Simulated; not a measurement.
# Bands of La₃Tl along high-symmetry lines

La₃Tl (space group Pm3̄m, No. 221), with a = 5.060 Å. These bands were computed with LDA+U (a plane-wave cutoff of 420 eV and 8 × 8 × 8 k-points). Dots are the computed points. Zero is the Fermi level.

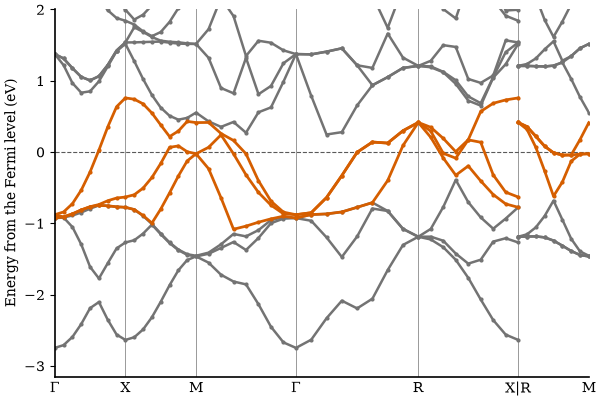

Three bands cross the Fermi level on these lines, so there is no gap. The lowest of them runs from −1.08 eV between M and Γ (about 37 % of the way from M) to 0.41 eV at R. Another, higher up, runs from −0.91 eV between Γ and X (about 12 % of the way from Γ) to 0.41 eV at R. No spin–orbit coupling is included, which for Tl changes the bands noticeably.

Run time: 21 s on 2 threads of Arm Neoverse V2, shared host (SCF, states at listed k-points, bands and DOS, LDA+U, La3Tl, 4 atoms, k-mesh 8×8×8, cutoff 420 eV, dense mesh 10×10×10).
